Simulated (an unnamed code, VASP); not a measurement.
## Cross-check of GeRh between VASP and the unnamed code

One calculation is typed for both programs; each brings its own data sets and cutoff. How far apart do they land?

Main program and level: unnamed code; plane waves, with VASP 6.6.1 beside it; relaxation of cell and atoms at r2SCAN with rVV10.

### 1. Set-up

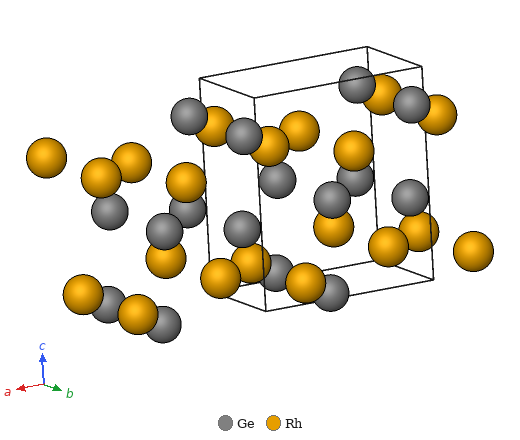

Start, viewed from a free direction; germanium grey, rhodium orange. 2×2×1 cells are drawn. Some periodic images of atoms are drawn too.

### 2. The unnamed code: relaxation of cell and atoms, r2SCAN with rVV10

The unnamed code runs on its default PAW (the set named soft_2) files.

The relaxed volume is the usual yardstick between codes: its relative difference is about their pressure difference at one cell divided by the bulk modulus.

input.yaml reads:

```yaml
crystal:
  lattice:
    - [5.7, 0.0, 0.0]
    - [0.0, 3.25, 0.0]
    - [0.0, 0.0, 6.48]
  atoms:
    - { symbol: Ge, position: [0.809, 0.75, 0.564] }
    - { symbol: Ge, position: [0.191, 0.25, 0.436] }
    - { symbol: Ge, position: [0.691, 0.25, 0.064] }
    - { symbol: Ge, position: [0.309, 0.75, 0.936] }
    - { symbol: Rh, position: [0.993, 0.75, 0.202] }
    - { symbol: Rh, position: [0.007, 0.25, 0.798] }
    - { symbol: Rh, position: [0.507, 0.25, 0.702] }
    - { symbol: Rh, position: [0.493, 0.75, 0.298] }
hamiltonian:
  xc: r2scan
  pseudopotentials: { kind: paw }
  dispersion: rvv10
kpoints:
  mp_grid: { grid: [4, 6, 3] }
scf:
  occupations: { method: fermi_dirac, width: 0.05 }
relax:
  f_tol: 0.01
  max_steps: 60
  cell: { stress_tol: 0.05 }
output:
  forces: true
  stress: true
  write_density: true
  write_potential: true
  elf: true
  volumetric_format: npy
```

Started as:

```console
$ dft run input.yaml --threads 4 --pin off --max-ram 9216MiB --backend cpu --events-out ev --progress --plain --runs-dir out
```

Numbers of over 12 decimals in the logs are rounded to 6 here.

Log:

```text
Engine: dft, aarch64-unknown-linux-gnu
Pseudopotentials: kind: paw
Pseudopotential: Ge, paw, valence charge 14, recommended cutoff 500 eV (meta_gga), Ge.paw
Pseudopotential: Rh, paw, valence charge 17, recommended cutoff 500 eV (meta_gga), Rh.paw
Functional definition: r2SCAN+rVV10
  parameter k0 = 0.174
  parameter k1 = 0.065
  parameter a1 = 4.9479
  exchange = r2scan_x(k0 = k0, k1 = k1, a1 = a1)
  correlation = r2scan_c + rvv10(11.95, 0.0093)
Crystal: 8 atoms, lattice volume = 120.042 Å³
Basis set: ecut = 500 eV, 3037 PW (Γ), exchange–correlation on 192×108×216 points (64 copies of the dense FFT grid, shifted against one another)
Bands: 75, of which v1, the nominal top of the filled ones, is band 62 counted from 1 (61 counted from 0)
Symmetry: 8 space group operations
Space group: Pnma (ITA 62), of the structure as read, at distance tolerance 4.9e-5 Å
k-points: 24 of 72
Non-local potential: Ge, projectors of the file, l = 0: 2, l = 1: 2, l = 2: 3, l = 3: 1
Non-local potential: Rh, projectors of the file, l = 0: 3, l = 1: 2, l = 2: 2, l = 3: 1
PAW form: soft (Blöchl's): semilocal exchange-correlation on the pseudo side does not see the compensation charge
rVV10 density: all electrons in the spheres
PAW frozen core: Ge, regenerated for the run's functional (the file was generated under x = pbe(κ = 0.804, μ = 0.219515), c = pbe(β = 0.066725))
PAW frozen core: Rh, regenerated for the run's functional (the file was generated under x = pbe(κ = 0.804, μ = 0.219515), c = pbe(β = 0.066725))
PAW one-centre angular grid: Ge, 590 points (default); XC on 160 Gauss nodes
PAW one-centre angular grid: Rh, 590 points (default); XC on 160 Gauss nodes
Initial density: superposition of atomic densities (neutral atoms: chi_scale 0, normalization atom), corrected by the library's trained network
Initial wavefunctions: pseudopotential atomic-orbital guess
Functional: x = r2scan, c = r2scan + rvv10(b = 11.95, C = 0.0093); τ floored in thin density (d = 2e-4 eV/Å³)
SCF iter   1: F=—  HF=-42866.011760 eV  |F-HF|=—  |Δ(HF+E_count)|=         —  Δρ=9.30e-3  dr2=2.91e-2  dr2_τ=6.15e-2  ethr=1.77e-3  ⟨swp⟩=6.0  Hψ=6138  notcnv=0  defer=36
preconditioner: auto → Kerker (q_TF=auto, 2.743 Å⁻¹)  [metal: Δε(μ)=0.019 eV  Ē_g=17.892 eV  σ=0.050 eV  W_gap=0.10  n_scr=42 (ndim 8)  ℏωp=32.5 eV  f_vac=0.000  D(μ)=6.60/eV (n_scr^D=72)]
SCF iter   2: F=—  HF=-42866.100281 eV  |F-HF|=—  |Δ(HF+E_count)|=   8.85e-2  Δρ=4.81e-3  dr2=1.42e-2  dr2_τ=5.61e-4  ethr=2.35e-5  ⟨swp⟩=2.0  Hψ=3396  notcnv=0  defer=108
SCF iter   3: F=—  HF=-42866.101110 eV  |F-HF|=—  |Δ(HF+E_count)|=   8.29e-4  Δρ=2.60e-3  dr2=3.77e-3  dr2_τ=3.63e-4  ethr=1.15e-5  ⟨swp⟩=1.1  Hψ=1695  notcnv=0  defer=108
SCF iter   4: F=—  HF=-42866.102018 eV  |F-HF|=—  |Δ(HF+E_count)|=   9.08e-4  Δρ=4.31e-4  dr2=2.81e-4  dr2_τ=2.27e-5  ethr=3.04e-6  ⟨swp⟩=2.0  Hψ=2348  notcnv=0  defer=108
SCF iter   5: F=—  HF=-42866.102062 eV  |F-HF|=—  |Δ(HF+E_count)|=   4.42e-5  Δρ=2.26e-4  dr2=6.02e-5  dr2_τ=1.23e-6  ethr=2.27e-7  ⟨swp⟩=2.2  Hψ=2865  notcnv=0  defer=108
SCF iter   6: F=—  HF=-42866.102071 eV  |F-HF|=—  |Δ(HF+E_count)|=   9.19e-6  Δρ=7.38e-5  dr2=7.68e-6  dr2_τ=3.41e-7  ethr=4.86e-8  ⟨swp⟩=2.0  Hψ=2720  notcnv=0  defer=108
SCF iter   7: F=—  HF=-42866.102071 eV  |F-HF|=—  |Δ(HF+E_count)|=   1.84e-7  Δρ=2.78e-5  dr2=1.04e-6  dr2_τ=7.16e-8  ethr=6.19e-9  ⟨swp⟩=2.0  Hψ=2324  notcnv=0  defer=108
SCF iter   8: F=-42866.102071 eV  HF=-42866.102071 eV  |F-HF|=2.76e-9  |Δ(HF+E_count)|=   1.56e-8  Δρ=6.44e-6  dr2=3.49e-8  dr2_τ=2.64e-9  ethr=8.06e-11  ⟨swp⟩=7.0  Hψ=10891  notcnv=0
SCF 1 converged in 8 iterations: F = -42866.102071 eV  dr2 = 3.49e-8
  greatest PAW one-centre occupation: 1.001 electrons in one spin orbital (limit 2), on the Rh atom at site 7 (counted from 0), in its partial waves of l = 1
relax step   1: F+E_penalty+E_count = -42866.10207092 eV  Δ(F+E_penalty+E_count) = +0.000e0 eV  max|allowed force component| = 1.592e-1 eV/Å  Δτ_max = 0.0000 Å  P = -1.703 GPa  Ω = 120.042 Å³  (8 SCF iters, dr2 threshold 1.00e-7 eV, accepted)
[...]
relax step   2: F+E_penalty+E_count = -42866.12528961 eV  Δ(F+E_penalty+E_count) = -2.322e-2 eV  max|allowed force component| = 6.126e-2 eV/Å  Δτ_max = 0.0092 Å  P = +0.647 GPa  Ω = 118.917 Å³  energy of the carried Pulay correction = +4.262e-4 eV  (7 SCF iters, dr2 threshold 8.00e-7 eV, accepted)
[...]
relax step   3: F+E_penalty+E_count = -42866.14109933 eV  Δ(F+E_penalty+E_count) = -1.581e-2 eV  max|allowed force component| = 1.135e-1 eV/Å  Δτ_max = 0.0139 Å  P = +0.833 GPa  Ω = 119.111 Å³  energy of the carried Pulay correction = +3.523e-4 eV  (6 SCF iters, dr2 threshold 8.00e-7 eV, accepted)
[...]
relax step   4: F+E_penalty+E_count = -42866.11344310 eV  Δ(F+E_penalty+E_count) = +2.766e-2 eV  max|allowed force component| = 1.044e-1 eV/Å  Δτ_max = 0.0544 Å  P = +0.372 GPa  Ω = 120.402 Å³  energy of the carried Pulay correction = -1.356e-4 eV  (8 SCF iters, dr2 threshold 8.00e-7 eV, rejected (line search))
[...]
relax step   5: F+E_penalty+E_count = -42866.15152639 eV  Δ(F+E_penalty+E_count) = -1.043e-2 eV  max|allowed force component| = 4.622e-2 eV/Å  Δτ_max = 0.0329 Å  P = -0.164 GPa  Ω = 120.279 Å³  energy of the carried Pulay correction = -8.911e-5 eV  (12 SCF iters, accepted)
[...]
relax step   6: F+E_penalty+E_count = -42866.15318389 eV  Δ(F+E_penalty+E_count) = -1.657e-3 eV  max|allowed force component| = 9.116e-3 eV/Å  Δτ_max = 0.0097 Å  P = +0.008 GPa  Ω = 119.965 Å³  energy of the carried Pulay correction = +2.894e-5 eV  (6 SCF iters, dr2 threshold 6.04e-7 eV, accepted)
[...]
relax step   7: F+E_penalty+E_count = -42866.15344698 eV  Δ(F+E_penalty+E_count) = -2.631e-4 eV  max|allowed force component| = 9.196e-3 eV/Å  Δτ_max = 0.0000 Å  P = +0.008 GPa  Ω = 119.965 Å³  stress off target by 1.73e-2 GPa  SCF on the basis re-selected at this cell (its energy is not comparable with the rows above)  (7 SCF iters)
basis re-selected at this cell: Δ(F+E_penalty+E_count) = -2.631e-4 eV, ΔP = -0.000 GPa vs the last step (what re-selecting the basis moved, of the pressure what is left beyond the Pulay correction that the steps carried, after the strain that the cell walked since its last selection, with what the two solves' SCF thresholds leave and, on support functions, any second-order correction that the steps lacked; it is no measure of the basis error at this ecutwfc). The dense FFT grid was sized anew with the basis: this SCF ran on 48×30×54 points, the steps before it on 48×27×54, so part of this shift can come from that change (see relax.cell in the input reference). [rest of the remark cut]
SCF converged after 7 iterations
Free energy (F): -42866.153447 eV
Harris-Foulkes:  -42866.153447 eV  (|F-HF|=7.28e-12)
Internal energy: -42866.119516 eV  (E = F + TS)
E sigma→0 (E₀):  -42866.136482 eV
Entropy (-TS):   -0.033931 eV (-4.241 meV/atom)
Fermi energy:    16.743257 eV
--- Per-component energies (eV) ---
  E_band       = -902.488922
  E_kinetic    = 2753.127174
  E_local      = -15146.013964  (includes V_loc(G=0)·N_el)
  E_nonlocal   = 3106.545583
  E_hartree    = 6114.108364
  E_xc         = -1138.306512
  E_vxc        = -1535.962740  (∫ρ·V_xc dr)
  E_paw        = -22559.122809  (= ΣΔE_a)
  E_vpaw       = -2410.165558  (= ΣTr[D̂ρ^β])
  E_aug_tail   = 0.001810  (compensation charges beyond the density's cutoff)
  E_vtau       = 101.762118  (kinetic-family band-sum trace: ∫τ·v_τ [+ j·A + Jᵃ·Aᵃ] dr)
  E_ewald      = -15990.636262
  E_core_change = -5.822901  (= ΣΔE_core)
  E_smearing   = -0.033931  (= −TS)
  E_closure    = -0.000000  (closes the sum)
  Σ components = -42866.153447   (vs F -42866.153447, Δ=0.00e0)
--- Forces (eV/Å), atoms counted from 1 ---
  atom   1  Ge    -0.00756708     0.00000000     0.00458071
  atom   2  Ge     0.00756708     0.00000000    -0.00458071
  atom   3  Ge     0.00756708     0.00000000     0.00458071
  atom   4  Ge    -0.00756708     0.00000000    -0.00458071
  atom   5  Rh     0.00392568     0.00000000     0.00919561
  atom   6  Rh    -0.00392568     0.00000000    -0.00919561
  atom   7  Rh    -0.00392568     0.00000000     0.00919561
  atom   8  Rh     0.00392568     0.00000000    -0.00919561
  max |Σ_I F_I| component: 4.34e-18 eV/Å
--- Stress (GPa, compression-positive) ---
        0.014543       0.000000       0.000000
        0.000000      -0.009252       0.000000
        0.000000       0.000000       0.017257
  P = ⅓ Tr σ = 0.0075 GPa (0.075 kbar)
--- Band table (eV; the first three rows and the last of 24) ---
  k-point 0: bands = [... 58 lower, 15.4853, 15.6269, 15.7888, 16.6006, 17.5400, 17.7687, 19.4839, 19.7115, ... 9 higher]
  k-point 1: bands = [... 58 lower, 15.6885, 15.7301, 15.8698, 16.0976, 17.8306, 18.9990, 19.0182, 20.2149, ... 9 higher]
  k-point 2: bands = [... 58 lower, 15.6102, 15.6709, 16.7150, 16.7810, 16.8532, 17.6174, 19.6873, 19.9593, ... 9 higher]
  k-point 23: bands = [... 58 lower, 15.7643, 15.7643, 16.3988, 16.3988, 16.3988, 16.3988, 20.0580, 20.0580, ... 9 higher]
--- Relaxed structure (6 steps of the walk, 5 accepted, 1 SCFs on fresh bases) ---
  F+E_penalty+E_count = -42866.15344698 eV   max|allowed force component| = 9.196e-3 eV/Å   (the final SCF, on the basis selected at the relaxed cell)
  cell:  # Å, volume = 119.9653 Å³
    - [5.609100, 0.0, 0.0]
    - [0.0, 3.379813, 0.0]
    - [0.0, 0.0, 6.328047]
  atoms:
    - { symbol: Ge, position: [0.810300, 0.75, 0.569977] }
    - { symbol: Ge, position: [0.189700, 0.25, 0.430023] }
    - { symbol: Ge, position: [0.689700, 0.25, 0.069977] }
    - { symbol: Ge, position: [0.310300, 0.75, 0.930023] }
    - { symbol: Rh, position: [0.994661, 0.75, 0.202298] }
    - { symbol: Rh, position: [0.00533871, 0.25, 0.797702] }
    - { symbol: Rh, position: [0.505339, 0.25, 0.702298] }
    - { symbol: Rh, position: [0.494661, 0.75, 0.297702] }
```

Wall time 82 s (4 threads of Arm Neoverse V1, shared host); peak memory 0.99 GiB.

[end of part 1 of 2]

[Lines on the potential files, build, host, timing and source positions are cut from VASP's logs without a mark.]

[Logs are printed without paths, hosts, clocks, repeated set-up lines and the standing remarks that a program may print on its own settings, such as how far it seeks lower states.]

[Hosts, paths, dates, database ids (printed as entryN), source tags and the programs' standing remarks are cut or masked in the printed files.]
